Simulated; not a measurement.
# Screened interactions in MoS2 (P-6m2)

Aim: U, U′ and J for the Mo d shell of MoS2 (P-6m2).

Calculated with an electronic-structure code; non-magnetic LDA, then constrained RPA, plane waves, PAW.

## (1) The starting structure

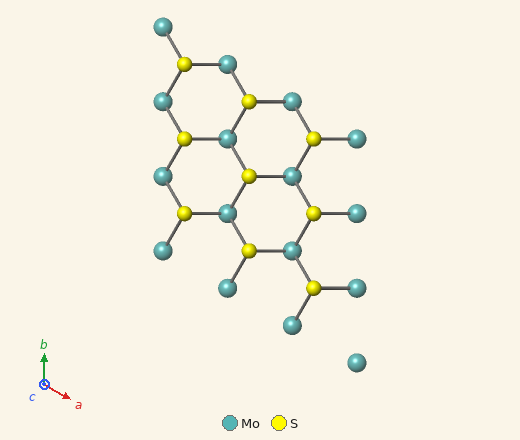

The cell as given, from above (molybdenum teal, sulfur yellow). 3×3×1 cells are drawn. Bonds to atoms that aren't drawn are left out. Some periodic images of atoms are drawn too.

The cell and positions are those that the Materials Project relaxed with its own functionals (PBE, PBE+U or r2SCAN), kept fixed. This is not the form that MoS2 usually takes at ambient conditions. At the settings of the band run the largest force is still 0.39 eV/Å. The default PAW set here is soft_2. Its files were made with PBE.

## (2) LDA bands and orbital weights

This step: DFT, LDA, plane waves, PAW.

input.yaml

```yaml
crystal:
  lattice:
    - [-2.75753409, 1.59206302, 0.0]
    - [3.0e-08, -3.18412608, 0.0]
    - [0.0, 0.0, 17.33459995]
  atoms:
    - { symbol: Mo, position: [0.0, 0.0, 0.0] }
    - { symbol: S, position: [0.33333333, 0.66666667, 0.08949298] }
    - { symbol: S, position: [0.33333333, 0.66666667, 0.91050702] }
kpoints:
  mp_grid: { grid: [12, 12, 2] }
  band_path:
    path:
      - [[0.0, 0.0, 0.0], [0.5, 0.0, 0.0], [0.33333333, 0.33333333, 0.0], [0.0, 0.0, 0.0], [0.0, 0.0, 0.5], [0.5, 0.0, 0.5], [0.33333333, 0.33333333, 0.5], [0.0, 0.0, 0.5]]
      - [[0.5, 0.0, 0.5], [0.5, 0.0, 0.0]]
      - [[0.33333333, 0.33333333, 0.5], [0.33333333, 0.33333333, 0.0]]
    npoints: 10
hamiltonian:
  xc: lda
scf:
  occupations: { method: gaussian, width: 0.08 }
  n_extra_bands: 19
  max_iter: 150
output:
  eigenvalues: true
  forces: true
  stress: true
  fatbands: true
  write_density: true
  write_potential: true
  elf: true
  volumetric_format: npy
```

Launch:

```bash
> dft run input.yaml --threads 4 --pin off --max-ram 9216MiB --backend cpu --events-out ev --progress --plain --runs-dir out
```

Numbers of over 12 decimals in the logs are rounded to 6 here.

Output:

```text
scf.n_extra_bands = 19 over 13 filled bands (N_el = 26.0): the run solves 32 bands
Engine: dft, aarch64-unknown-linux-gnu
Pseudopotentials: kind: paw
Pseudopotential: Mo, paw, valence charge 14, recommended cutoff 420 eV (normal), Mo.paw
Pseudopotential: S, paw, valence charge 6, recommended cutoff 420 eV (normal), S.paw
Functional definition: SPW92
  exchange = slater_x
  correlation = pw_c
Crystal: 3 atoms, lattice volume = 152.204 Å³
Basis set: ecut = 420 eV, 3021 PW (Γ)
Bands: 32, of which v1, the nominal top of the filled ones, is band 13 counted from 1 (12 counted from 0)
Symmetry: 12 space group operations
Space group: P-6m2 (ITA 187), of the structure as read, at distance tolerance 5.3e-5 Å
k-points: 38 of 288 (time reversal used)
Non-local potential: Mo, projectors of the file, l = 0: 3, l = 1: 2, l = 2: 2, l = 3: 1
Non-local potential: S, projectors of the file, l = 0: 2, l = 1: 2, l = 2: 2
PAW form: soft (Blöchl's): semilocal exchange-correlation on the pseudo side does not see the compensation charge
PAW frozen core: Mo, regenerated for the run's functional, and the local potential with it (the file was generated under x = pbe(κ = 0.804, μ = 0.219515), c = pbe(β = 0.066725))
PAW frozen core: S, regenerated for the run's functional, and the local potential with it (the file was generated under x = pbe(κ = 0.804, μ = 0.219515), c = pbe(β = 0.066725))
PAW one-centre angular grid: Mo, 590 points (default); XC on 64 Gauss nodes
PAW one-centre angular grid: S, 110 points (default); XC on 64 Gauss nodes
Initial density: superposition of atomic densities (neutral atoms: chi_scale 0, normalization atom), corrected by the library's trained network
Initial wavefunctions: pseudopotential atomic-orbital guess
Functional: x = slater, c = lda
SCF iter   1: F=—  HF=-6584.730672 eV  |F-HF|=—  |Δ(HF+E_count)|=         —  Δρ=4.81e-3  dr2=3.05e-2  ethr=1.77e-3  ⟨swp⟩=8.2  Hψ=7461  notcnv=0  defer=229
preconditioner: auto → none  [insulator: Δε(μ)=1.538 eV  Ē_g=14.190 eV  σ=0.080 eV  W_gap=1.00  n_scr=10 (ndim 8)  ℏωp=12.8 eV  f_vac=0.618  D(μ)=0.00/eV (n_scr^D=0)  ε∞_Penn≈1.8]
SCF iter   2: F=—  HF=-6584.744673 eV  |F-HF|=—  |Δ(HF+E_count)|=   1.40e-2  Δρ=5.26e-3  dr2=1.08e-1  ethr=1.17e-4  ⟨swp⟩=2.8  Hψ=2065  notcnv=0  defer=517
SCF iter   3: F=—  HF=-6584.730959 eV  |F-HF|=—  |Δ(HF+E_count)|=   1.37e-2  Δρ=2.07e-3  dr2=8.68e-3  ethr=1.17e-4  ⟨swp⟩=2.0  Hψ=1064  notcnv=0  defer=517
SCF iter   4: F=—  HF=-6584.730796 eV  |F-HF|=—  |Δ(HF+E_count)|=   1.63e-4  Δρ=4.74e-4  dr2=3.40e-4  ethr=3.34e-5  ⟨swp⟩=1.9  Hψ=899  notcnv=0  defer=511
SCF iter   5: F=—  HF=-6584.730761 eV  |F-HF|=—  |Δ(HF+E_count)|=   3.54e-5  Δρ=1.36e-4  dr2=4.74e-5  ethr=1.31e-6  ⟨swp⟩=2.0  Hψ=1002  notcnv=0  defer=518
SCF iter   6: F=—  HF=-6584.730697 eV  |F-HF|=—  |Δ(HF+E_count)|=   6.39e-5  Δρ=2.98e-5  dr2=1.55e-6  ethr=1.82e-7  ⟨swp⟩=2.5  Hψ=1315  notcnv=0  defer=528
SCF iter   7: F=—  HF=-6584.730697 eV  |F-HF|=—  |Δ(HF+E_count)|=   1.89e-7  Δρ=1.21e-5  dr2=5.37e-7  ethr=5.96e-9  ⟨swp⟩=2.5  Hψ=1102  notcnv=0  defer=528
SCF iter   8: F=-6584.730696 eV  HF=-6584.730696 eV  |F-HF|=2.13e-8  |Δ(HF+E_count)|=   1.29e-7  Δρ=2.38e-6  dr2=2.47e-8  ethr=3.85e-10  ⟨swp⟩=18.1  Hψ=11525  notcnv=0
SCF 1 converged in 8 iterations: F = -6584.730696 eV  dr2 = 2.47e-8
  greatest PAW one-centre occupation: 0.999 electrons in one spin orbital (limit 2), on the Mo atom at site 0 (counted from 0), in its partial waves of l = 0
NSCF: frozen V_eff on 93 k-points
WARN: The output density's exchange-correlation potential varies sharply where the density is thin. Do not read a vacuum level from v_tot or v_xc, or from such a field of the output density. On a cell that repeats whose density bears no net charge and no dipole along the vacuum's axis use v_es (v_loc + v_h of the components); under efield.dipole_correction with no amplitude use v_es + v_field, which holds any externa [...]
SCF converged after 8 iterations
Free energy (F): -6584.730696 eV
Harris-Foulkes:  -6584.730696 eV  (|F-HF|=2.13e-8)
Internal energy: -6584.730696 eV  (E = F + TS)
E sigma→0 (E₀):  -6584.730696 eV
Fermi energy:    0.338194 eV
--- Per-component energies (eV) ---
  E_band       = -433.263946
  E_kinetic    = 656.086055
  E_local      = -13074.537134  (includes V_loc(G=0)·N_el)
  E_nonlocal   = 206.108080
  E_hartree    = 6170.764089
  E_xc         = -375.239960
  E_vxc        = -404.523446  (∫ρ·V_xc dr)
  E_paw        = -4226.651403  (= ΣΔE_a)
  E_vpaw       = -157.913466  (= ΣTr[D̂ρ^β])
  E_aug_tail   = 0.000026  (compensation charges beyond the density's cutoff)
  E_ewald      = 4057.960339
  E_core_change = 0.779211  (= ΣΔE_core)
  E_smearing   = -0.000000  (= −TS)
  E_closure    = -0.000000  (closes the sum)
  Σ components = -6584.730696   (vs F -6584.730696, Δ=0.00e0)
--- Forces (eV/Å), atoms counted from 1 ---
  atom   1  Mo     0.00000000     0.00000000     0.00000000
  atom   2  S     -0.00000000     0.00000000    -0.39462699
  atom   3  S     -0.00000000     0.00000000     0.39462699
  max |Σ_I F_I| component: 6.48e-17 eV/Å
--- Stress (GPa, compression-positive) ---
       -2.411089       0.000000       0.000000
        0.000000      -2.411089       0.000000
        0.000000       0.000000      -1.287820
  P = ⅓ Tr σ = -2.0367 GPa (-20.367 kbar)
--- Band table (eV; the first three rows and the last of 38) ---
  k-point 0: bands = [... 9 lower, -2.2166, -2.0274, -2.0274, -0.4513, 2.2763, 2.2763, 2.5671, 2.5671, ... 15 higher]
  k-point 1: bands = [... 9 lower, -2.2166, -2.0274, -2.0274, -0.4513, 2.2763, 2.2763, 2.5671, 2.5671, ... 15 higher]
  k-point 2: bands = [... 9 lower, -2.7526, -2.1904, -1.6392, -0.5041, 2.1329, 2.2794, 2.4481, 2.4590, ... 15 higher]
  k-point 37: bands = [... 9 lower, -4.0024, -3.3396, -2.5588, -0.5260, 1.1304, 2.5785, 3.0791, 4.3768, ... 15 higher]
```

The job ended after 14 s (4 threads of Arm Neoverse V2, shared host; peak memory 0.59 GiB; 55 s of CPU time).

This step gave:

| Property | Result |
| --- | --- |
| pressure | -2.037 GPa |
| filled bands | 13 |
| gap | 1.582 eV |
| valence top at | Γ |
| conduction bottom at | H |
| least direct gap | 1.656 eV |

The gap is indirect, with the least direct gap 0.07 eV higher.

Electronic bands along the path, in eV, zero at the Fermi level:

```tsv
point	band 10	band 11	band 12	band 13	band 14	band 15	band 16	band 17
Γ	-2.55	-2.37	-2.37	-0.79	1.94	1.94	2.23	2.23
M	-4.02	-2.62	-1.80	-1.44	1.39	1.91	3.01	3.53
K	-4.34	-3.68	-2.90	-0.86	0.79	2.24	2.74	4.04
Γ	-2.55	-2.37	-2.37	-0.79	1.94	1.94	2.23	2.23
A	-2.55	-2.37	-2.37	-0.79	1.94	1.94	2.23	2.23
L	-4.02	-2.62	-1.80	-1.44	1.39	1.91	3.01	3.53
H	-4.34	-3.68	-2.90	-0.86	0.79	2.24	2.74	4.04
A	-2.55	-2.37	-2.37	-0.79	1.94	1.94	2.23	2.23
jump to L	-4.02	-2.62	-1.80	-1.44	1.39	1.91	3.01	3.53
M	-4.02	-2.62	-1.80	-1.44	1.39	1.91	3.01	3.53
jump to H	-4.34	-3.68	-2.90	-0.86	0.79	2.24	2.74	4.04
K	-4.34	-3.68	-2.90	-0.86	0.79	2.24	2.74	4.04
```

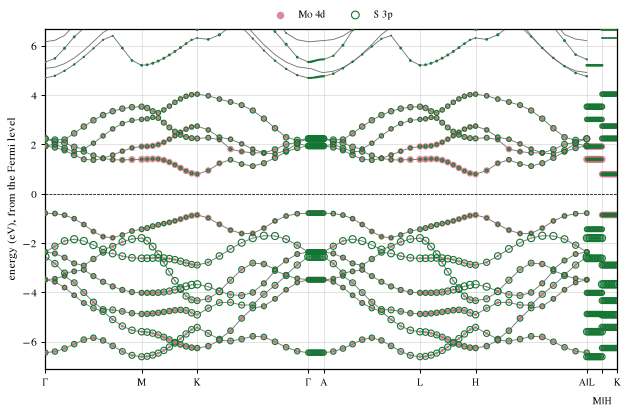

Electronic bands along the path; dots are coloured as in the legend, and their area grows with the weight.

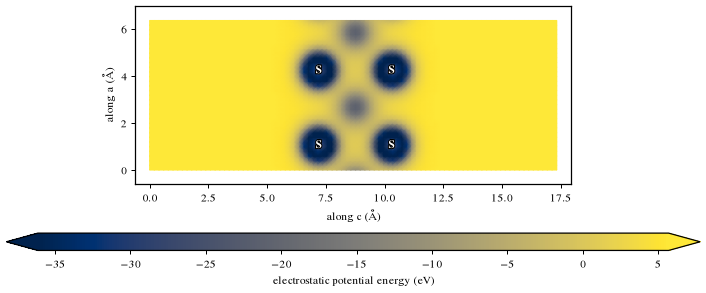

Electrostatic potential energy in the ca plane at fractional y = 0.667, with atoms of S within 0.2 Å of it. With pseudopotentials it is smooth inside the atoms' cores, unlike the true potential.

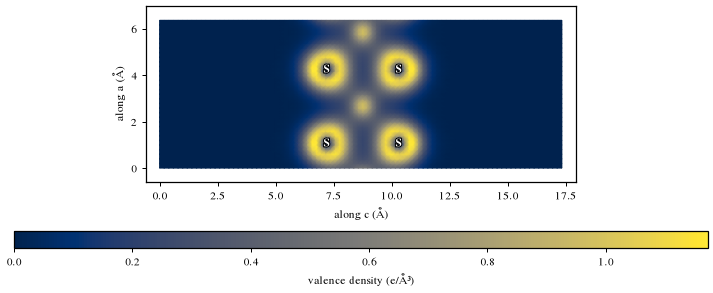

Valence density in the ca plane at fractional y = 0.667, with atoms of S within 0.2 Å of it. It is the smooth field of the valence electrons, not physical close to the nuclei.

## (3) Constrained RPA: Mo d, bands v1 to c4, 6×6×2 mesh, medium accuracy

Constrained RPA screens the interaction with every transition except those inside the target bands, which a later many-body model would treat itself.

This step: constrained RPA on LDA, plane waves, PAW.

input.yaml, the sections that differ from step 2:

```yaml
kpoints:
  mp_grid: { grid: [12, 12, 2] }
output:
  crpa:
    kmesh: [6, 6, 2]
    target_bands: [v1, c4]
    projections: [{ species: Mo, l: d, shell: 4 }]
  local_orbitals:
    kmesh: [12, 12, 4]
    orbitals: [{ species: Mo, l: d, shell: 4 }]
    window: { bands: [v1, c4] }
    seedname: lo
# crystal, hamiltonian, scf: as in step 2
```

Output:

```text
[...]
Crystal: 3 atoms, lattice volume = 152.204 Å³
Basis set: ecut = 420 eV, 3021 PW (Γ)
Bands: 32, of which v1, the nominal top of the filled ones, is band 13 counted from 1 (12 counted from 0)
Symmetry: 12 space group operations
[...]
k-points: 38 of 288 (time reversal used)
[...]
SCF iter   1: F=—  HF=-6584.730609 eV  |F-HF|=—  |Δ(HF+E_count)|=         —  Δρ=4.81e-3  dr2=3.05e-2  ethr=1.77e-3  ⟨swp⟩=8.2  Hψ=7461  notcnv=0  defer=229
[...]
SCF iter   8: F=-6584.730696 eV  HF=-6584.730696 eV  |F-HF|=2.10e-8  |Δ(HF+E_count)|=   1.29e-7  Δρ=2.37e-6  dr2=2.43e-8  ethr=3.85e-10  ⟨swp⟩=10.2  Hψ=8153  notcnv=0
SCF 1 converged in 8 iterations: F = -6584.730696 eV  dr2 = 2.43e-8
[...]
NSCF: frozen V_eff on 60 k-points
[...]
cRPA screening: q 1/72
cRPA screening: q 2/72
cRPA screening: q 3/72
cRPA screening: q 9/72 (q-point 4)
cRPA screening: q 15/72 (q-point 5)
cRPA screening: q 21/72 (q-point 6)
cRPA screening: q 27/72 (q-point 7)
cRPA screening: q 30/72 (q-point 8)
cRPA screening: q 33/72 (q-point 15)
cRPA screening: q 39/72 (q-point 16)
cRPA screening: q 45/72 (q-point 17)
cRPA screening: q 57/72 (q-point 18)
cRPA screening: q 69/72 (q-point 29)
cRPA screening: q 71/72 (q-point 30)
SCF converged after 8 iterations
Free energy (F): -6584.730696 eV
[...]
Internal energy: -6584.730696 eV  (E = F + TS)
E sigma→0 (E₀):  -6584.730696 eV
Fermi energy:    0.338194 eV
[...]
--- Band table (eV; the first three rows and the last of 38) ---
  k-point 0: bands = [... 9 lower, -2.2166, -2.0274, -2.0274, -0.4513, 2.2763, 2.2763, 2.5671, 2.5671, ... 15 higher]
  k-point 1: bands = [... 9 lower, -2.2166, -2.0274, -2.0274, -0.4513, 2.2763, 2.2763, 2.5671, 2.5671, ... 15 higher]
  k-point 2: bands = [... 9 lower, -2.7526, -2.1904, -1.6392, -0.5041, 2.1329, 2.2794, 2.4481, 2.4590, ... 15 higher]
  k-point 37: bands = [... 9 lower, -4.0024, -3.3396, -2.5588, -0.5260, 1.1304, 2.5785, 3.0791, 4.3768, ... 15 higher]
--- cRPA (band scheme, projected local orbitals): target bands 13..17 (1-based), 5 Wannier function(s), 6×6×2 mesh, 34 bands' worth read of 39 solved, ecut_chi 136.0 eV, v(q+G=0) probe_charge, pair densities all_electron ---
  χ-basis size per q: N_G = 488..573
  window electrons = 2.0000, filled by tetrahedron_uncorrected; constrained ε̄⁻¹(q = 0, 0) head = 0.384299; min gauge Gram eig = 0.3157
  Kanamori averages over each shell's own Wannier functions (sites counted from 0, functions from 1):
    Site 0, 4D, 5 of 5 d orbitals (Wannier functions 1, 2, 3, 4, 5; wannier90's mr 1, 2, 3, 4, 5):
      screened: U = 2.6120 eV, U' = 2.2317 eV, J = 0.1851 eV
      screened d-shell averages: U_bar = F0 = 2.3077 eV, J_bar = 0.2612 eV
      screened, to within: U = 6.6e-3 eV, U' = 6.6e-3 eV, J = 2.3e-4 eV
      screened d-shell averages, to within: U_bar = 6.2e-3 eV, J_bar = 3.3e-4 eV
      bare: V = 8.9184 eV, V' = 8.3062 eV, J = 0.2868 eV
      bare d-shell averages: V_bar = F0 = 8.4286 eV, J_bar = 0.4092 eV
  Hermiticity witness max|P − P†| over intra, direct and exchange elements: 9.77e-15 eV (screened), 8.88e-16 eV (bare)
  Reality witness max|Im| over intra, direct and exchange elements: 5.17e-10 eV (screened), 6.32e-11 eV (bare)
```

Wall time 2.9 min (4 threads); peak memory 0.77 GiB.

This step gave:

* U: 2.612 eV
* U prime (inter-orbital): 2.232 eV
* J: 0.1851 eV
* bare V: 8.918 eV
* bare J: 0.2868 eV
* stated bound on U: 0.006530 eV
* U over bare V: 0.2929
* electrons in the window: 2
* head of the constrained inverse dielectric matrix: 0.3843
* least eigenvalue of the projection's overlap: 0.3157
* target functions: 5
* bands in the sums: 34
* r.m.s. miss of the model bands: 0.003367 eV
* width of the target bands: 5.834 eV
* weight of the projected orbitals in the window: 0.5605

On the Mo d shell, screening brings the on-site interaction from 8.9 eV down to U = 2.61 eV.

Kanamori averages over each shell's functions. Crpa shells, by row:

```tsv
site	element	shell	orbitals	U (eV)	U' (eV)	J (eV)	bare V (eV)	bare V' (eV)	bare J (eV)	bound on U (eV)
1	Mo	4D	5	2.612	2.232	0.1851	8.918	8.306	0.2868	0.00653
```

Density-density elements U_iijj, eV. U matrix, by row:

```tsv
orbital	Mo1 dz2	Mo1 dxz	Mo1 dyz	Mo1 dx2-y2	Mo1 dxy
Mo1 dz2	2.875	2.319	2.319	2.264	2.264
Mo1 dxz	2.319	2.497	2.123	2.174	2.184
Mo1 dyz	2.319	2.123	2.497	2.184	2.174
Mo1 dx2-y2	2.264	2.174	2.184	2.595	2.312
Mo1 dxy	2.264	2.184	2.174	2.312	2.595
```

Exchange elements U_ijji, eV. J matrix, by row:

```tsv
orbital	Mo1 dz2	Mo1 dxz	Mo1 dyz	Mo1 dx2-y2	Mo1 dxy
Mo1 dz2	-	0.143	0.143	0.244	0.244
Mo1 dxz	0.143	-	0.187	0.193	0.18
Mo1 dyz	0.143	0.187	-	0.18	0.193
Mo1 dx2-y2	0.244	0.193	0.18	-	0.141
Mo1 dxy	0.244	0.18	0.193	0.141	-
```

Projected local orbitals of the target window. Electronic bands along the path, in eV, zero at the Fermi level; v1 is the highest filled band, c1 the lowest empty one:

```tsv
point	v1	c1	c2	c3	c4
Γ	-0.79	1.94	1.94	2.23	2.23
M	-1.44	1.39	1.91	3.01	3.53
K	-0.86	0.79	2.24	2.74	4.04
Γ	-0.79	1.94	1.94	2.23	2.23
A	-0.79	1.94	1.94	2.23	2.23
L	-1.44	1.39	1.91	3.01	3.53
H	-0.86	0.79	2.24	2.74	4.04
A	-0.79	1.94	1.94	2.23	2.23
jump to L	-1.44	1.39	1.91	3.01	3.53
M	-1.44	1.39	1.91	3.01	3.53
jump to H	-0.86	0.79	2.24	2.74	4.04
K	-0.86	0.79	2.24	2.74	4.04
```

The same for Kohn-Sham, solved directly:

```tsv
point	v1	c1	c2	c3	c4
Γ	-0.79	1.94	1.94	2.23	2.23
M	-1.44	1.39	1.91	3.01	3.53
K	-0.86	0.79	2.24	2.74	4.04
Γ	-0.79	1.94	1.94	2.23	2.23
A	-0.79	1.94	1.94	2.23	2.23
L	-1.44	1.39	1.91	3.01	3.53
H	-0.86	0.79	2.24	2.74	4.04
A	-0.79	1.94	1.94	2.23	2.23
L	-1.44	1.39	1.91	3.01	3.53
M	-1.44	1.39	1.91	3.01	3.53
H	-0.86	0.79	2.24	2.74	4.04
K	-0.86	0.79	2.24	2.74	4.04
```

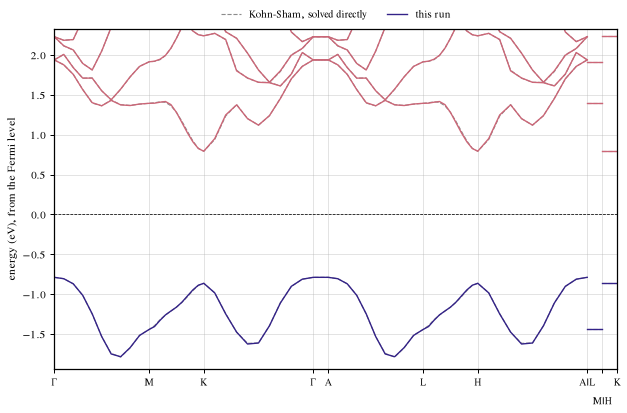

Electronic bands along the path; lines of filled and empty bands in two colours; dashed: Kohn-Sham, solved directly.

Onsite levels, by row:

```tsv
orbital	level less Fermi level (eV)
Mo1 dz2	0.1913
Mo1 dxz	2.796
Mo1 dyz	2.796
Mo1 dx2-y2	0.8201
Mo1 dxy	0.8201
```

Largest distinct elements between sites. Hoppings, by row:

```tsv
from	to	cell	distance (Å)	t (eV)
Mo1 dxy	Mo1 dz2	-1 0 0	3.184	-0.5215
Mo1 dx2-y2	Mo1 dz2	1 0 0	3.184	0.511
Mo1 dxy	Mo1 dx2-y2	-1 0 0	3.184	0.4941
Mo1 dz2	Mo1 dx2-y2	0 1 0	3.184	-0.3922
Mo1 dz2	Mo1 dxy	0 -1 0	3.184	-0.3636
Mo1 dx2-y2	Mo1 dxy	0 -1 0	3.184	-0.3454
Mo1 dxy	Mo1 dxy	0 1 0	3.184	0.2907
Mo1 dxz	Mo1 dyz	-2 -2 0	6.368	0.2705
Mo1 dx2-y2	Mo1 dx2-y2	-1 -1 0	3.184	0.2049
Mo1 dz2	Mo1 dz2	0 -1 0	3.184	-0.2027
Mo1 dx2-y2	Mo1 dxy	-1 -1 0	3.184	0.1967
Mo1 dyz	Mo1 dyz	0 -1 0	3.184	-0.1913
```

(Part 1 of 2 ends here.)

[Paths, hosts, dates, memory and timing lines, banners, echoed tables and standing remarks are left out of the program output.]

[Logs are printed without paths, hosts, clocks, repeated set-up lines and the standing remarks that a program may print on its own settings, such as how far it seeks lower states.]

[Runs of the session that timed out or met a known fault of the program may be left out.]

[Hosts, paths, dates, database ids (printed as entryN), source tags and the programs' standing remarks are cut or masked in the printed files.]
